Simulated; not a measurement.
# AlGe (doublet): a spread of methods, bases and active spaces

Aim: run AlGe (doublet) at one geometry under a spread of methods, basis sets, frozen cores, active spaces and options, and see what each costs and gives.

Method: the settings change from run to run; program: unnamed code, Gaussian basis.

### 1 The geometry

The geometry is a PBE0/def2-TZVP stationary point (not a proven minimum). No spin-orbit coupling is included. The filled d shell of Ge may be among the frozen orbitals whatever the setting's name suggests; the logs give the count.

2 atoms, charge 0, spin multiplicity 2.

Atoms are counted from 1 here; the program's logs count them from 0.

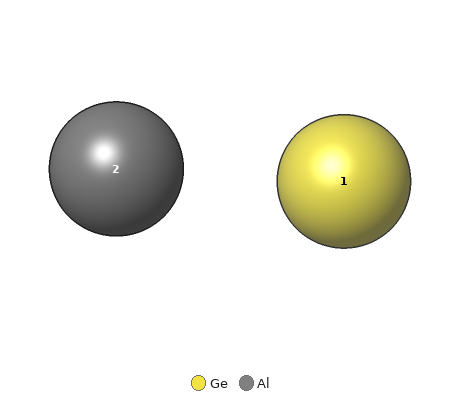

The geometry (germanium yellow, aluminium grey); atoms are numbered from 1 in the order of the file.

### 2 BCCD(T) on ROHF/cc-pVDZ

File in.yaml:

```yaml
crystal:
  periodic: [false, false, false]
  atoms:
    - {symbol: Ge, position_ang: [0.000000, 0.000000, 0.000000]}
    - {symbol: Al, position_ang: [0.000000, 0.000000, 2.446378]}
basis:
  gaussian: {orbitals: cc-pVDZ}
magnetization: {spin_polarized: false, initial_magnetization: 1}
correlation: {method: bccd_t, electrons: valence}
accuracy: high
```

Command:

```sh
$ dft run in.yaml --threads 1 --pin off --events-out ev --progress --plain --max-ram 2393MiB
```

Standard output, shortened:

```text
Functional definition: HF
  name "HF"
  cite "Fock, Z. Phys. 61, 126 (1930) doi:10.1007/BF01340294"
  parent pbe
[...]
848 factors; integrals over basis functions are off by at most 4.4e-9 eV
[...]
mean field -63053.44785480 eV, -2317.1714695017 hartree, gradient 8.7e-9 eV, S^2 0.750000; 17 other end points of the search recorded, 0 dependent functions left out
[...]
determinant -63053.44785480 eV, -2317.1714695017 hartree, with singles and doubles -63057.42238947 eV, -2317.3175309568 hartree
determinant -63053.16750764 eV, -2317.1611669339 hartree, with singles and doubles -63057.42411531 eV, -2317.3175943805 hartree
determinant -63052.81545364 eV, -2317.1482291881 hartree, with singles and doubles -63057.39250742 eV, -2317.3164328121 hartree
determinant -63050.43859041 eV, -2317.0608810753 hartree, with singles and doubles -63054.67704385 eV, -2317.2166413663 hartree
determinant -63053.44785480 eV, -2317.1714695017 hartree, with singles and doubles -63057.42684669 eV, -2317.3176947569 hartree
determinant -63053.16750764 eV, -2317.1611669339 hartree, with singles and doubles -63057.42626258 eV, -2317.3176732910 hartree
determinant -63052.81545364 eV, -2317.1482291881 hartree, with singles and doubles -63057.39742441 eV, -2317.3166135080 hartree
unrestricted determinant -63054.48340799 eV, -2317.2095253798 hartree, S^2 1.8349
14 core orbitals not correlated: weight in the atoms' cores, before any rotation towards them, 1.000 or more for the frozen orbitals, at most 0.000 for the correlated occupied ones
reference -63052.81545364 eV, -2317.1482291881 hartree; 9, 8 occupied and 22, 23 virtual orbitals, 848 factors
second order -3.78434928 eV of doubles, -0.04315994 eV of singles
cycle   1  -4.54601423 eV  change    3.6e-2 eV  update   2.7e-2
[...]
cycle  34  -4.54948183 eV  change  -3.8e-10 eV  update   1.1e-9
perturbative correction -0.34480828 eV, -0.0126714706 hartree
Total energy: -63057.70974375 eV, -2317.3280910322 hartree
```

It took 31 s on 1 thread of Arm Neoverse V1, shared host.

From the report: correlation -4.8943 eV; largest double amplitude 0.17.

### 3 CASCI(1,2)/6-31G

File in.yaml:

```yaml
crystal:
  periodic: [false, false, false]
  atoms:
    - {symbol: Ge, position_ang: [0.000000, 0.000000, 0.000000]}
    - {symbol: Al, position_ang: [0.000000, 0.000000, 2.446378]}
basis:
  gaussian: {orbitals: 6-31G}
magnetization: {spin_polarized: false, initial_magnetization: 1}
correlation: {active_space: {window: {electrons: 1, orbitals: 2}, fixed_orbitals: true}}
output: {forces: true}
```

The command is unchanged.

Standard output, shortened:

```text
Functional definition: HF
  name "HF"
  cite "Fock, Z. Phys. 61, 126 (1930) doi:10.1007/BF01340294"
  parent pbe
[...]
388 factors; integrals over basis functions are off by at most 3.5e-4 eV
[...]
mean field -63044.39825138 eV, -2316.8389027104 hartree, gradient 2.0e-6 eV, S^2 0.750000; 14 other end points of the search recorded, 0 dependent functions left out
reference -63044.39825138 eV, -2316.8389027104 hartree; 23, 22 occupied and 19, 20 virtual orbitals, 388 factors
state -63044.39825138 eV, -2316.8389027104 hartree
[...]
Total energy: -63044.39825138 eV, -2316.8389027104 hartree
Atom 0 at     0.000000     0.000000     0.000000 Å, force     0.000000    -0.000000    -2.399117 eV/Å
Atom 1 at     0.000000     0.000000     2.446378 Å, force    -0.000000     0.000000     2.399117 eV/Å
Dipole moment:    -0.000000    -0.000000     0.049299 e Å
```

Wall time 3.2 s (1 thread of Arm Neoverse V1, shared host).

From the report: 1 determinant; active occupations 1.00, 0.00. With so small a space the active step adds no correlation: the energy is the mean field's.

### 4 CISD/cc-pVTZ

File in.yaml:

```yaml
crystal:
  periodic: [false, false, false]
  atoms:
    - {symbol: Ge, position_ang: [0.000000, 0.000000, 0.000000]}
    - {symbol: Al, position_ang: [0.000000, 0.000000, 2.446378]}
basis:
  gaussian: {orbitals: cc-pVTZ}
magnetization: {spin_polarized: false, initial_magnetization: 1}
correlation: {active_space: {ras: {orbitals: [8, 1, 54], electrons: 17, max_holes: 2, max_particles: 2}, fixed_orbitals: true}}
scf: {lower_state_search: off}
```

Same command.

Standard output, shortened:

```text
Functional definition: HF
  name "HF"
  cite "Fock, Z. Phys. 61, 126 (1930) doi:10.1007/BF01340294"
  parent pbe
[...]
508 factors; integrals over basis functions are off by at most 1.1e-3 eV
[...]
mean field -63054.90751996 eV, -2317.2251112071 hartree, gradient 3.5e-6 eV, S^2 0.750000; 0 other end points of the search recorded, 0 dependent functions left out
reference -63054.90751996 eV, -2317.2251112071 hartree; 23, 22 occupied and 54, 55 virtual orbitals, 508 factors
state -63060.77577426 eV, -2317.4407655749 hartree
Total energy: -63060.77577426 eV, -2317.4407655749 hartree
Checks for a lower state left out: stability, starts, cluster_reference, orbital_swaps, neighbouring_geometries, increment
```

Run time: 68 s. Hardware: 1 thread of Arm Neoverse V1, shared host; peak memory 0.3 GiB.

From the report: 240,575 determinants.

### 5 CCSD on UHF/cc-pVTZ

File in.yaml:

```yaml
crystal:
  periodic: [false, false, false]
  atoms:
    - {symbol: Ge, position_ang: [0.000000, 0.000000, 0.000000]}
    - {symbol: Al, position_ang: [0.000000, 0.000000, 2.446378]}
basis:
  gaussian: {orbitals: cc-pVTZ}
magnetization: {spin_polarized: true, initial_magnetization: 1}
correlation: {method: ccsd, electrons: outside_noble_gas}
accuracy: high
scf: {omitted_lower_state_checks: [cluster_reference]}
```

Same command.

Standard output, shortened:

```text
Functional definition: HF
  name "HF"
  cite "Fock, Z. Phys. 61, 126 (1930) doi:10.1007/BF01340294"
  parent pbe
[...]
1033 factors; integrals over basis functions are off by at most 4.1e-9 eV
[...]
mean field -63056.60787127 eV, -2317.2875979653 hartree, gradient 9.3e-8 eV, S^2 1.845198; 18 other end points of the search recorded, 0 dependent functions left out
19 core orbitals not correlated: weight in the atoms' cores, before any rotation towards them, 1.000 or more for the frozen orbitals, at most 0.000 for the correlated occupied ones
reference -63056.60787127 eV, -2317.2875979653 hartree; 4, 3 occupied and 54, 55 virtual orbitals, 1033 factors
second order -2.82153219 eV of doubles, -0.00000000 eV of singles
cycle   1  -3.30898276 eV  change   -4.9e-1 eV  update   8.2e-2
[...]
cycle  31  -3.61585828 eV  change  -2.6e-10 eV  update  8.2e-10
WARN: the results are in doubt because among natural orbitals full CI differs from the method by +0.377 eV
Total energy: -63060.22372955 eV, -2317.4204783061 hartree
In doubt: among natural orbitals full CI differs from the method by +0.377 eV
Checks for a lower state left out: cluster_reference
```

Wall time 46 s (1 thread of Arm Neoverse V1, shared host); peak memory 0.32 GiB.

From the report: ⟨S²⟩ of the determinant 1.845 (pure doublet: 0.75); correlation -3.6159 eV; T1 0.030; largest double amplitude 0.08. The determinant is far from a pure spin state, so its energy mixes those of several spin states (harmless only where they are near-degenerate, as at dissociation). The program marks this result as in doubt; its last lines say why.

### 6 CCSDT/def2-SVP

File in.yaml:

```yaml
crystal:
  periodic: [false, false, false]
  atoms:
    - {symbol: Ge, position_ang: [0.000000, 0.000000, 0.000000]}
    - {symbol: Al, position_ang: [0.000000, 0.000000, 2.446378]}
basis:
  gaussian: {orbitals: def2-SVP}
magnetization: {spin_polarized: false, initial_magnetization: 1}
hamiltonian: {xc: {name: r2SCAN}}
correlation: {method: ccsdt, electrons: outside_noble_gas}
scf: {lower_state_search: full}
```

Launched as before.

Standard output, shortened:

```text
Functional definition: r2SCAN
  name "r2SCAN"
  cite "Furness, Kaplan, Ning, Perdew & Sun, J. Phys. Chem. Lett. 11, 8208 (2020) doi:10.1021/acs.jpclett.0c02405"
  cite "Furness, Kaplan, Ning, Perdew & Sun, J. Phys. Chem. Lett. 11, 9248 (2020) doi:10.1021/acs.jpclett.0c03077"
  parent r2scan
[...]
745 factors; integrals over basis functions are off by at most 2.2e-7 eV
[...]
mean field -63101.85978556 eV, -2318.9505751427 hartree, gradient 1.5e-6 eV, S^2 0.750000; 21 other end points of the search recorded, 0 dependent functions left out
unrestricted determinant -63044.87024400 eV, -2316.8562481192 hartree, S^2 1.9917
19 core orbitals not correlated: weight in the atoms' cores, before any rotation towards them, 0.999 or more for the frozen orbitals, at most 0.000 for the correlated occupied ones
reference -63043.99245254 eV, -2316.8239898780 hartree; 4, 3 occupied and 27, 28 virtual orbitals, 745 factors
second order -3.32769310 eV of doubles, -0.23705501 eV of singles
cycle   1  -3.80454232 eV  change   -2.4e-1 eV  update   1.1e-1
[...]
cycle  97  -4.58080813 eV  change   -2.2e-7 eV  update   6.6e-7
WARN: these amplitudes may be one of several solutions (largest doubles amplitude 0.80, level shift 0.00 eV)
Total energy: -63048.57326067 eV, -2316.9923314718 hartree
```

Wall time 1.8 min (1 thread of Arm Neoverse V1, shared host).

From the report: correlation -4.5808 eV; T1 0.181; largest double amplitude 0.80. The orbitals are Kohn-Sham ones, so correlation energy and T1 don't compare with those on Hartree-Fock orbitals. The report flags that the cluster equations may have other roots.

### 7 All runs side by side

 † marks a result that the program doubts.

| level | correlated | functions | energy (eV) | time |
| --- | --- | --- | --- | --- |
| BCCD(T) on ROHF/cc-pVDZ | valence | 45 | -63057.7097 | 31 s |
| CASCI(1,2)/6-31G |  | 42 | -63044.3983 | 3.2 s |
| CISD/cc-pVTZ | valence | 77 | -63060.7758 | 68 s |
| CCSD on UHF/cc-pVTZ † | outside noble gas | 77 | -63060.2237 | 46 s |
| CCSDT/def2-SVP (on r2SCAN orbitals) † | outside noble gas | 50 | -63048.5733 | 1.8 min |

### 8 Results

| quantity | value |
| --- | --- |
| runs | 5 |
| quickest | CASCI(1,2)/6-31G, 3.2 s |
| slowest | CCSDT/def2-SVP (on r2SCAN orbitals) †, 1.8 min |

What this shows: Total energies in different bases, with other cores or another treatment of relativity can't be set against each other. CCSDT/def2-SVP (on r2SCAN orbitals) † took 33 times as long as CASCI(1,2)/6-31G; the jobs differ in more than the method.
